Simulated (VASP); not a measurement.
# A VASP study of EuZn2Sb2 (optB86b-vdW + U): structure first, properties next, part 2 of 6

How well does optB86b-vdW + U reproduce what experiment finds for EuZn2Sb2? The cell is relaxed first, and properties follow on it. The start is a computed cell from the Materials Project.

VASP 6.6.1, plane waves and PAW; the level of theory is named at each step.

So far: Starting point; Relaxing cell and atoms (optB86b-vdW + U).

### 2. Relaxing cell and atoms (optB86b-vdW + U) (continued)

Level of this step: optB86b-vdW, DFT+U (Eu f 7 eV), spin-polarised from a ferromagnetic start (one magnetic atom a cell); plane waves and PAW (Eu, Zn, Sb) (VASP).

Parts of OUTCAR (step 2):

```text
ion  position               nearest neighbor table
   1  0.000  0.000  0.000-   4 3.29   5 3.29   4 3.29   5 3.29   4 3.29   5 3.29
   2  0.667  0.333  0.362-   5 2.70   5 2.70   5 2.70   4 2.79
   3  0.333  0.667  0.638-   4 2.70   4 2.70   4 2.70   5 2.79
   4  0.667  0.333  0.733-   3 2.70   3 2.70   3 2.70   2 2.79   1 3.29   1 3.29   1 3.29
   5  0.333  0.667  0.267-   2 2.70   2 2.70   2 2.70   3 2.79   1 3.29   1 3.29   1 3.29

  LATTYP: Found a hexagonal cell.
 ALAT       =     4.5108652591
 C/A-ratio  =     1.6676503770

 Subroutine GETGRP returns: Found 12 space group operations
 (whereof 12 operations were pure point group operations)

The static configuration has the point symmetry D_3d.

 Found     17 irreducible k-points:

   k-points           NKPTS =     17   k-points in BZ     NKDIM =     17   number of bands    NBANDS=     34

   dimension x,y,z NGX =    32 NGY =   32 NGZ =   54
   dimension x,y,z NGXF=    64 NGYF=   64 NGZF=  108

   ENCUT  =  450.0 eV  33.07 Ry    5.75 a.u.   7.80  7.80 13.01*2*pi/ulx,y,z

   NELECT =      51.0000    total number of electrons

 k-points in reciprocal lattice and weights: Automatic mesh
   0.00000000  0.00000000  0.00000000       0.009
   0.16666667 -0.00000000  0.00000000       0.056
   0.33333333 -0.00000000  0.00000000       0.056
   0.50000000  0.00000000  0.00000000       0.028
   0.16666667  0.16666667  0.00000000       0.056
   0.33333333  0.16666667  0.00000000       0.111
   0.33333333  0.33333333  0.00000000       0.019
   0.00000000  0.00000000  0.33333333       0.019
   0.16666667 -0.00000000  0.33333333       0.056
[...]
-0.16666667  0.50000000  0.33333333       0.111
   0.33333333  0.33333333  0.33333333       0.037

atom =   1  type =  1  l = 3

 onsite density matrix

spin component  1

  0.9771 -0.0000  0.0000 -0.0013  0.0000 -0.0000  0.0000
 -0.0000  0.9773  0.0000  0.0000  0.0016  0.0000  0.0000
  0.0000  0.0000  0.9772  0.0000 -0.0000  0.0016 -0.0000
 -0.0013  0.0000  0.0000  0.9786  0.0000  0.0000  0.0000
  0.0000  0.0016 -0.0000  0.0000  0.9772 -0.0000  0.0000
 -0.0000  0.0000  0.0016  0.0000 -0.0000  0.9773 -0.0000
  0.0000  0.0000 -0.0000  0.0000  0.0000 -0.0000  0.9791

spin component  2

  0.0008  0.0000  0.0000  0.0006  0.0000  0.0000 -0.0000
  0.0000  0.0015 -0.0000  0.0000 -0.0002 -0.0000 -0.0000
  0.0000 -0.0000  0.0007  0.0000 -0.0000 -0.0002 -0.0000
  0.0006  0.0000  0.0000  0.0007  0.0000  0.0000 -0.0000
  0.0000 -0.0002 -0.0000  0.0000  0.0007  0.0000  0.0000
  0.0000 -0.0000 -0.0002  0.0000  0.0000  0.0015  0.0000
 -0.0000 -0.0000 -0.0000 -0.0000  0.0000  0.0000  0.0005

 occupancies and eigenvectors

  o =  0.0001  v =  0.0000  0.0000  0.0000  0.0000  0.0000  0.0000  0.0000 -0.6691 -0.0000  0.0000  0.7432  0.0000 -0.0000  0.0000      0.0000  0.0000  0.0000  0.0000  0.0000  0.0000  0.0000  0.0000  0.0000  0.0000  0.0000  0.0000  0.0000  0.0000
  o =  0.0005  v =  0.0000  0.0000  0.0000  0.0000  0.0000  0.0000  0.0000 -0.0000  0.0000 -0.0000 -0.0000  0.0000 -0.0000 -1.0000      0.0000  0.0000  0.0000  0.0000  0.0000  0.0000  0.0000  0.0000  0.0000  0.0000  0.0000  0.0000  0.0000  0.0000
  o =  0.0006  v =  0.0000  0.0000  0.0000  0.0000  0.0000  0.0000  0.0000  0.0000 -0.2552 -0.2971  0.0000 -0.9164 -0.0827 -0.0000      0.0000  0.0000  0.0000  0.0000  0.0000  0.0000  0.0000  0.0000  0.0000  0.0000  0.0000  0.0000  0.0000  0.0000
  o =  0.0006  v =  0.0000  0.0000  0.0000  0.0000  0.0000  0.0000  0.0000 -0.0000 -0.0827  0.9164 -0.0000 -0.2971  0.2552 -0.0000      0.0000  0.0000  0.0000  0.0000  0.0000  0.0000  0.0000  0.0000  0.0000  0.0000  0.0000  0.0000  0.0000  0.0000
  o =  0.0014  v =  0.0000  0.0000  0.0000  0.0000  0.0000  0.0000  0.0000 -0.7432  0.0000 -0.0000 -0.6691 -0.0000  0.0000  0.0000      0.0000  0.0000  0.0000  0.0000  0.0000  0.0000  0.0000  0.0000  0.0000  0.0000  0.0000  0.0000  0.0000  0.0000
  o =  0.0015  v =  0.0000  0.0000  0.0000  0.0000  0.0000  0.0000  0.0000 -0.0000 -0.9203  0.0793 -0.0000  0.2563 -0.2847  0.0000      0.0000  0.0000  0.0000  0.0000  0.0000  0.0000  0.0000  0.0000  0.0000  0.0000  0.0000  0.0000  0.0000  0.0000
  o =  0.0015  v =  0.0000  0.0000  0.0000  0.0000  0.0000  0.0000  0.0000  0.0000 -0.2847 -0.2563  0.0000  0.0793  0.9203  0.0000      0.0000  0.0000  0.0000  0.0000  0.0000  0.0000  0.0000  0.0000  0.0000  0.0000  0.0000  0.0000  0.0000  0.0000
  o =  0.9757  v =  0.0000  0.6589 -0.2188 -0.0000 -0.6886  0.2094  0.0000  0.0000  0.0000  0.0000  0.0000  0.0000  0.0000  0.0000      0.0000  0.0000  0.0000  0.0000  0.0000  0.0000  0.0000  0.0000  0.0000  0.0000  0.0000  0.0000  0.0000  0.0000
  o =  0.9757  v = -0.0000  0.2094  0.6886  0.0000 -0.2188 -0.6589  0.0000  0.0000  0.0000  0.0000  0.0000  0.0000  0.0000  0.0000      0.0000  0.0000  0.0000  0.0000  0.0000  0.0000  0.0000  0.0000  0.0000  0.0000  0.0000  0.0000  0.0000  0.0000
  o =  0.9764  v =  0.8640 -0.0000 -0.0000  0.5035 -0.0000 -0.0000 -0.0000  0.0000  0.0000  0.0000  0.0000  0.0000  0.0000  0.0000      0.0000  0.0000  0.0000  0.0000  0.0000  0.0000  0.0000  0.0000  0.0000  0.0000  0.0000  0.0000  0.0000  0.0000
  o =  0.9788  v = -0.0000 -0.6886 -0.2094  0.0000 -0.6589 -0.2188  0.0000  0.0000  0.0000  0.0000  0.0000  0.0000  0.0000  0.0000      0.0000  0.0000  0.0000  0.0000  0.0000  0.0000  0.0000  0.0000  0.0000  0.0000  0.0000  0.0000  0.0000  0.0000
  o =  0.9788  v = -0.0000  0.2188 -0.6589  0.0000  0.2094 -0.6886 -0.0000  0.0000  0.0000  0.0000  0.0000  0.0000  0.0000  0.0000      0.0000  0.0000  0.0000  0.0000  0.0000  0.0000  0.0000  0.0000  0.0000  0.0000  0.0000  0.0000  0.0000  0.0000
  o =  0.9791  v =  0.0000  0.0000 -0.0000  0.0000  0.0000 -0.0000  1.0000  0.0000  0.0000  0.0000  0.0000  0.0000  0.0000  0.0000      0.0000  0.0000  0.0000  0.0000  0.0000  0.0000  0.0000  0.0000  0.0000  0.0000  0.0000  0.0000  0.0000  0.0000
  o =  0.9794  v =  0.5035 -0.0000 -0.0000 -0.8640 -0.0000 -0.0000 -0.0000  0.0000  0.0000  0.0000  0.0000  0.0000  0.0000  0.0000      0.0000  0.0000  0.0000  0.0000  0.0000  0.0000  0.0000  0.0000  0.0000  0.0000  0.0000  0.0000  0.0000  0.0000

 average (electrostatic) potential at core
       1 -36.8921       2 -35.4941       3 -35.4941       4 -87.9696       5 -87.9696

 E-fermi :   3.9891

 spin component 1
 k-point     1 :       0.0000    0.0000    0.0000
  band No.  band energies     occupation
    ...
     23       2.3525      1.00000
     24       2.3938      1.00000
     25       2.7598      1.00000
     26       2.7598      1.00000
     27       3.8325      0.98546
     28       4.4272     -0.00411
     29       4.4272     -0.00411
     30       4.5906     -0.00009
     31       5.2496     -0.00000
     32       5.7450     -0.00000
    ...

 k-point     2 :       0.1667   -0.0000    0.0000
  band No.  band energies     occupation
    ...
     25       2.3664      1.00000
     26       2.6601      1.00000
     27       2.7593      1.00000
     28       3.7501      1.03531
     29       3.8629      0.93336
     30       5.0720     -0.00000
     31       5.6849     -0.00000
     32       6.1887     -0.00000
     33       6.8193     -0.00000
     34       6.8395     -0.00000

 k-point     3 :       0.3333   -0.0000    0.0000
  band No.  band energies     occupation
    ...
     25       2.3577      1.00000
     26       2.3936      1.00000
     27       2.5660      1.00000
     28       2.9097      1.00000
     29       2.9836      1.00000
     30       4.5502     -0.00027
     31       6.2475     -0.00000
     32       6.7342     -0.00000
     33       7.3884     -0.00000
     34       7.3929     -0.00000

 k-point     4 :       0.5000    0.0000    0.0000
  band No.  band energies     occupation
    ...
     25       2.3614      1.00000
     26       2.3712      1.00000
     27       2.4211      1.00000
     28       2.5697      1.00000
     29       2.6475      1.00000
     30       4.2338     -0.03546
     31       6.3759     -0.00000
     32       6.6306     -0.00000
     33       7.9934      0.00000
     34       8.1919      0.00000

 k-point     5 :       0.1667    0.1667    0.0000
  band No.  band energies     occupation
    ...
     25       2.3652      1.00000
     26       2.4193      1.00000
     27       2.4518      1.00000
     28       2.7622      1.00000
     29       3.5066      1.00170
     30       5.5894     -0.00000
     31       6.1861     -0.00000
     32       6.5757     -0.00000
     33       6.7591     -0.00000
     34       7.3273     -0.00000

 k-point     6 :       0.3333    0.1667    0.0000
  band No.  band energies     occupation
    ...
     25       2.3606      1.00000
     26       2.3691      1.00000
     27       2.3841      1.00000
     28       2.4040      1.00000
     29       2.6922      1.00000
     30       5.6746     -0.00000
     31       6.5413     -0.00000
     32       6.6297     -0.00000
     33       7.3475     -0.00000
     34       7.7241     -0.00000

Total vdW correction in eV:     10.4724625

  Total       -0.0070418     -0.0070418      0.0449115      0.0000000      0.0000000     -0.0000000
  in kB       -0.0847972     -0.0847972      0.5408259      0.0000000      0.0000000     -0.0000000
  external PRESSURE =       0.1237438 kB  Pullay stress =       0.0000000 kB

  energy-cutoff  :      450.00
  volume of cell :      133.05
      direct lattice vectors                 reciprocal lattice vectors
     4.524817791 -0.000000000  0.000000000     0.221003374  0.127596358 -0.000000000
    -2.262408896  3.918607155 -0.000000000     0.000000000  0.255192715 -0.000000000
     0.000000000 -0.000000000  7.503745246    -0.000000000  0.000000000  0.133266784

 POSITION                                       TOTAL-FORCE (eV/Angst)
 -----------------------------------------------------------------------------------
      2.26241      3.91861     -0.00000        -0.000000      0.000000      0.000000
      2.26241      1.30620      2.71457         0.000000     -0.000000      0.004943
     -0.00000      2.61240      4.78918        -0.000000      0.000000     -0.004943
      2.26241      1.30620      5.51122         0.000000     -0.000000      0.008120
     -0.00000      2.61240      1.99252        -0.000000      0.000000     -0.008120
 -----------------------------------------------------------------------------------
    total drift:                                0.000000     -0.000000     -0.000000

  FREE ENERGIE OF THE ION-ELECTRON SYSTEM (eV)
  ---------------------------------------------------
  free  energy   TOTEN  =        -9.8866519639 eV

  energy  without entropy=       -9.8907891206  energy(sigma->0) =       -9.88803102

Total vdW correction in eV:     10.4724654

 reached required accuracy - stopping structural energy minimisation

 total charge
# of ion       s       p       d       f       tot
--------------------------------------------------
    1        2.027   5.740   0.269   6.842  14.879
    2        0.574   0.396   9.747   0.000  10.718
    3        0.574   0.396   9.747   0.000  10.718
    4        1.122   1.391   0.019   0.000   2.533
    5        1.122   1.391   0.019   0.000   2.533
--------------------------------------------------
tot          5.420   9.315  19.802   6.842  41.379

 magnetization (x)
# of ion       s       p       d       f       tot
--------------------------------------------------
    1       -0.012  -0.107   0.049   6.830   6.760
    2       -0.003  -0.005  -0.001   0.000  -0.009
    3       -0.003  -0.005  -0.001   0.000  -0.009
    4       -0.004  -0.017   0.001   0.000  -0.020
    5       -0.004  -0.017   0.001   0.000  -0.020
--------------------------------------------------
tot         -0.027  -0.151   0.049   6.830   6.702

[... 6 further parts left out ...]
```

CONTCAR:

```
EuZn2Sb2
   1.00000000000000
     4.5248177911094585   -0.0000000000001790    0.0000000000000000
    -2.2624088956050388    3.9186071546680532   -0.0000000000000000
     0.0000000000000000   -0.0000000000000000    7.5037452464361714
  Eu              Zn              Sb
     1     2     2
Direct
     1.0000000000000000    1.0000000000000000    0.0000000000000000
     0.6666666699999979    0.3333333300000021    0.3617617068859275
     0.3333333300000021    0.6666666699999979    0.6382382931140724
     0.6666666699999979    0.3333333300000021    0.7344630355698593
     0.3333333300000021    0.6666666699999979    0.2655369644301406
```

The cell holds one magnetic atom, so no antiferromagnetic order fits into it. Experiment finds antiferromagnetic order in this phase (below 13 K, arxiv:1202.4004), so this ferromagnetic run describes another state. The k-mesh is coarse for a metal. The PAW data sets were made with PBE, which is usual practice but a small mismatch for other functionals. The run keeps the 12 symmetry operations of its start, so it cannot find a distortion of lower symmetry.

Step by step:

```tsv
step	energy less that of the first step (eV)	largest force (eV/Å)	pressure (GPa)	volume (Å³)
1	0.0000	0.0958	0.30	132.56
2	-0.0014	0.0505	-0.11	133.53
3	-0.0014	0.0522	-0.14	133.49
4	-0.0014	0.0560	-0.06	133.41
5	-0.0014	0.0545	-0.02	133.44
6	-0.0014	0.0530	-0.01	133.47
7	-0.0017	0.0429	-0.04	133.37
8	-0.0020	0.0122	-0.01	133.08
9	-0.0020	0.0081	0.01	133.05
```

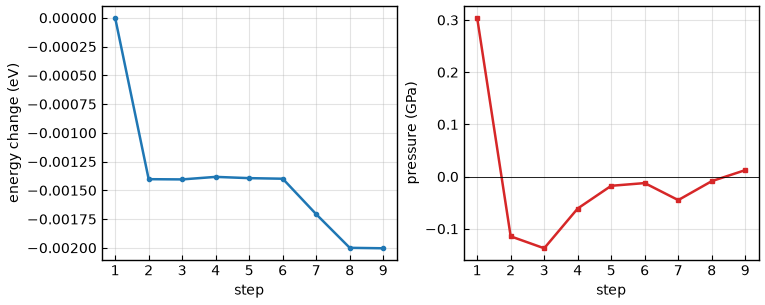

Energy and pressure along the relaxation.

```tsv
conventional cell, symmetrised	before	after	change
a (Å)	4.511	4.525	+0.3 %
b (Å)	4.511	4.525	+0.3 %
c (Å)	7.523	7.504	-0.2 %
volume (Å³/atom)	26.51	26.61	+0.4 %
```

The atoms that moved most (Å, as changes of fractional coordinates times the final cell):

```tsv
atom	dx	dy	dz	length
Sb5	0.000	0.000	-0.014	0.014
Sb4	0.000	0.000	0.014	0.014
```

The relaxed structure:

```cif
data_structure
_symmetry_space_group_name_H-M 'P 1'
_symmetry_Int_Tables_number 1
_cell_length_a 4.5248
_cell_length_b 4.5248
_cell_length_c 7.5037
_cell_angle_alpha 90.000
_cell_angle_beta 90.000
_cell_angle_gamma 120.000
_cell_volume 133.05
loop_
_atom_site_label
_atom_site_type_symbol
_atom_site_fract_x
_atom_site_fract_y
_atom_site_fract_z
_atom_site_occupancy
Eu1 Eu 0.00000 0.00000 0.00000 1
Zn2 Zn 0.66667 0.33333 0.36176 1
Zn3 Zn 0.33333 0.66667 0.63824 1
Sb4 Sb 0.66667 0.33333 0.73446 1
Sb5 Sb 0.33333 0.66667 0.26554 1
```

Numbers from this step:

```yaml
electrons: 51
bands: 34
irreducible_k_points: 17
symmetry_operations: 12
free_energy_toten: -9.887 eV
energy_at_zero_smearing: -9.888 eV
fermi_energy: 3.989 eV
pressure: 0.01237 GPa
moment_of_the_cell_from_the_last_line_of_the_log: 6.994 μB
metallic: yes
scf_cycles_over_all_ionic_steps: 77
```

Spin moment in the PAW sphere by atom:

```tsv
atom	spin moment in the PAW sphere (μB)
Eu1	6.76
Zn2	-0.01
Zn3	-0.01
Sb4	-0.02
Sb5	-0.02
```

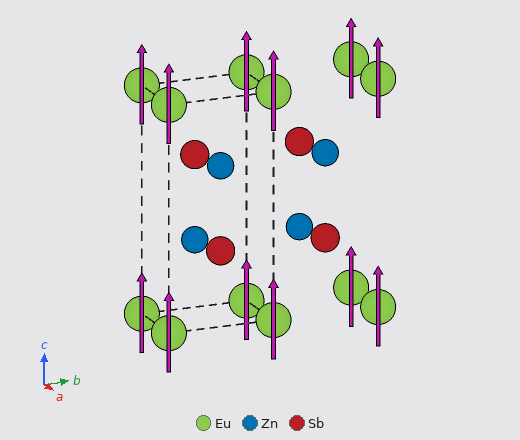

Spin moment in the PAW sphere as arrows, the longest 6.76 μB. Up and down stand for the sign. Arrows give size and sign along the axis of quantisation, drawn up and down the page. 1×2×1 cells are drawn. Some periodic images of atoms are drawn too.

It ends with a largest force of 0.008 eV/Å and a pressure of 0.01 GPa.

Wall times in the study that this comes from, which may hold more runs than are used here (VASP, optB86b-vdW+U, spin-polarised, EuZn2Sb2, 5 atoms, cutoff 450 eV), all on 4 MPI ranks of AMD EPYC 7R43 (Zen 3), shared host:

| run | k-mesh | wall time |
| --- | --- | --- |
| cell relaxation | 6×6×3 | 18 min |
| SCF | 6×6×3 | 2.4 min |
| SCF and bands | 6×6×3 | 12 min |
| SCF and DOS | 9×9×5 | 5.4 min |
| finite displacements | 8×8×4 | 60 min |

(Continued in part 3 of 6.)

[Lines on the potential files, build, host, timing and source positions are cut from VASP's logs without a mark.]

[Logs are printed without paths, hosts, clocks, repeated set-up lines and the standing remarks that a program may print on its own settings, such as how far it seeks lower states.]

[Hosts, paths, dates, database ids (printed as entryN), source tags and the programs' standing remarks are cut or masked in the printed files.]

[A measured line is paired with the nearest computed mode of its activity, which favours agreement.]

[In band tables of VASP the shares of atoms and orbitals are scaled to a sum of 1 inside the atoms' spheres.]
